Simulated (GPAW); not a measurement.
# The Ti K edge of Ti₃AlN

Ti₃AlN (space group Pm3̄m, No. 221), a = 4.117 Å. The nearest neighbours of the Ti atom in question are two N at 2.06 Å. GPAW gave the spectrum, with LDA and dipole transitions into the empty bands. One of the 20 atoms of the repeated cell carries a core hole, and the excited electron sits in the lowest empty state. The lines are broadened by a Gaussian of 0.94 eV full width that widens to 3.5 eV at 25 eV.

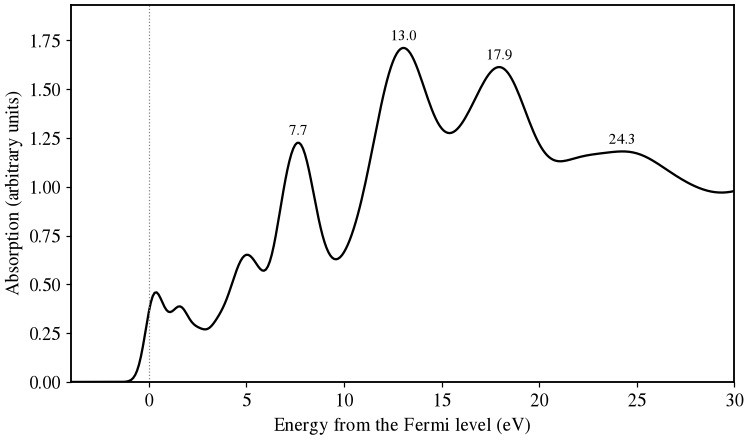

The strongest maximum lies 13.0 eV above the Fermi level; the next highest stand at 0.4 eV, 5.0 eV, 7.7 eV, 17.9 eV and 24.3 eV. The weak maximum at 0.4 eV lies ahead of the main rise: p character mixed into the empty Ti 3d bands. Quadrupole transitions into the 3d states, which add to the pre-edge, are left out. The cell is small for a core hole: its images are 7.1 Å away. Whether Ti₃AlN takes this structure at room conditions isn't tested here.

Values given without a source come from calculations.

Run times and hardware (GPAW, LDA, Ti3AlN, cutoff 500 eV), all on 4 MPI ranks of Arm Neoverse V2, shared host:

| run | atoms | k-mesh | spectrum's k-mesh | empty bands | core hole | wall time |
| --- | --- | --- | --- | --- | --- | --- |
| SCF | 5 | 6×6×6 | – | – | – | 19 s |
| core-level spectrum | 20 | 4×4×4 | 5×5×5 | 229 | XCH | 14 min |
